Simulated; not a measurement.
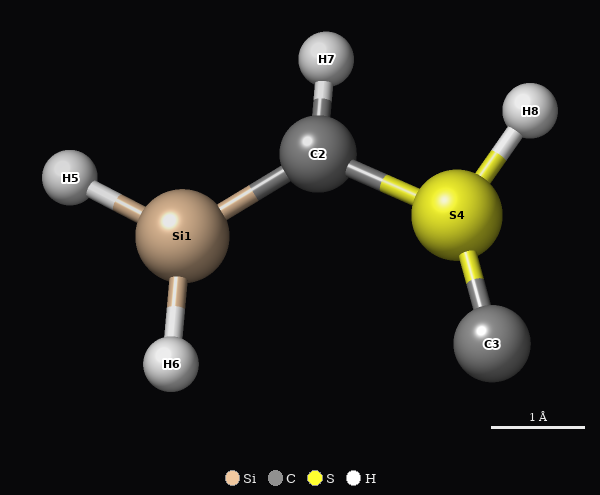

*The structure (ball-and-stick view, seen at a tilt; atoms are numbered from 1 in the order of the input).*

Bond lengths as drawn: C–H 1.09 Å, C–S 1.57 to 1.75 Å, C–Si 1.71 Å, H–S 1.39 Å and H–Si 1.47 to 1.48 Å.

**Single-point calculation, with input and output: C₂H₄SSi**

- system: C₂H₄SSi
- method: RKS B3LYP-D4/def2-TZVPP

The geometry comes from this level: PBE0-D4/def2-TZVP.

Input:
```yaml
crystal:
  periodic: [false, false, false]
  atoms:
    - {symbol: Si, position_ang: [-0.517970, 1.294986, -0.529752]}
    - {symbol: C, position_ang: [0.628408, 0.115920, -0.052720]}
    - {symbol: C, position_ang: [-1.214772, -2.121313, 0.885745]}
    - {symbol: S, position_ang: [0.169869, -1.448600, 0.596651]}
    - {symbol: H, position_ang: [-0.044340, 2.584978, -1.066245]}
    - {symbol: H, position_ang: [-1.972799, 1.097460, -0.436315]}
    - {symbol: H, position_ang: [1.703753, 0.265843, -0.123807]}
    - {symbol: H, position_ang: [1.462057, -1.936715, 0.787428]}
basis:
  gaussian: {orbitals: def2-TZVPP}
hamiltonian: {xc: {name: B3LYP}, dispersion: d4}
```

Machine: 2 threads of Intel Xeon @ 3.00GHz, 11 GiB of memory available, shared host.

Launch command:
```bash
dft run in.yaml --threads 2 --pin off --events-out ev --progress --plain --max-ram 4352MiB
```

What the program printed:
```
Functional definition: B3LYP
  name "B3LYP"
  cite "Stephens, Devlin, Chabalowski & Frisch, J. Phys. Chem. 98, 11623 (1994) doi:10.1021/j100096a001"
  cite "Becke, Phys. Rev. A 38, 3098 (1988) doi:10.1103/PhysRevA.38.3098"
  cite "Lee, Yang & Parr, Phys. Rev. B 37, 785 (1988) doi:10.1103/PhysRevB.37.785"
  cite "Vosko, Wilk & Nusair, Can. J. Phys. 58, 1200 (1980) doi:10.1139/p80-159"
  parameter a0 = 0.2
  parameter ax = 0.72
  parameter ac = 0.81
  exchange = (1 - a0 - ax)*slater_x + ax*b88_x + a0*exact_x
  correlation = (1 - ac)*vwn_rpa_c + ac*lyp_c
1183 factors; their error is unknown
mean field evaluation 1: about -20835.4089 eV, gradient 6.9e1 eV
mean field evaluation 2: about -20776.1905 eV, gradient 1.4e2 eV
mean field evaluation 4: about -20845.0992 eV, gradient 2.8e1 eV
mean field evaluation 8: about -20847.2813 eV, gradient 1.6e-1 eV
mean field evaluation 16: about -20847.2971 eV, gradient 2.9e-4 eV
mean field -20847.29706549 eV, -766.1240363511 hartree, gradient 1.6e-5 eV, S^2 0.000000; 0 other end points of the search recorded, 0 dependent functions left out
reference -20847.29734277 eV, -766.1240465413 hartree; 23, 23 occupied and 179, 179 virtual orbitals, 1183 factors
Total energy: -20847.64546911 eV, -766.1368399480 hartree
```

Results in brief:

| quantity | value |
| --- | --- |
| outcome | converged |
| total energy | −20847.6455 eV |
| mean-field energy | −20847.2973 eV |
| dispersion energy | −0.3481 eV |
| SCF solution under orbital rotations | stable |
| wall time | 3.6 s (CPU time 6.8 s) |
| peak memory | 0.35 GiB |
